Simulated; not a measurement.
# Optical absorption of KZnF₃ by PBE, r²SCAN and LDA

KZnF₃ in the cubic space group Pm3̄m, a = 4.050 Å. The same cell was run with PBE, r²SCAN and LDA on 6 × 6 × 6 k-points, for independent particles. The plot shows ε₂.

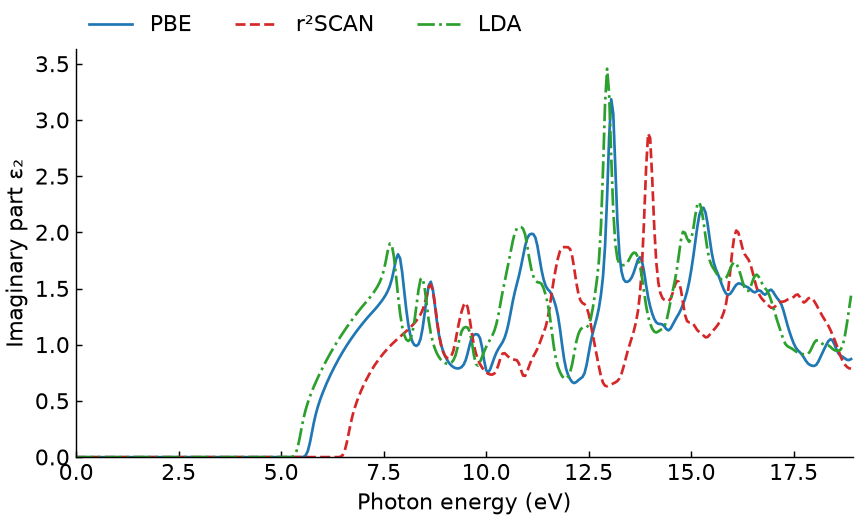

| functional | smallest vertical gap (eV) | ε∞ |
| --- | --- | --- |
| PBE | 5.69 | 2.47 |
| r²SCAN | 6.59 | 2.30 |
| LDA | 5.42 | 2.55 |

r²SCAN opens the widest vertical gap, 6.59 eV, 1.17 eV more than LDA, and has the lowest ε∞. Small bumps can be left over from the k-mesh. No excitons are included, and in a crystal with so wide a gap they dominate the measured onset. Local fields are left out. With PBE the smallest gap of all, 3.86 eV on the mesh, is indirect; the weak absorption that sets in there needs phonons and is missing here. All of these functionals as a rule give too small a gap.

Values given without a source come from calculations.

Run times and hardware (SCF and optical response, KZnF3, 5 atoms, k-mesh 6×6×6, dense mesh 6×6×6), all on 4 threads of Arm Neoverse V1, shared host:

| level | cutoff | wall time |
| --- | --- | --- |
| PBE | 420 eV | 11 s |
| LDA | 420 eV | 12 s |
| r2SCAN | 500 eV | 17 s |
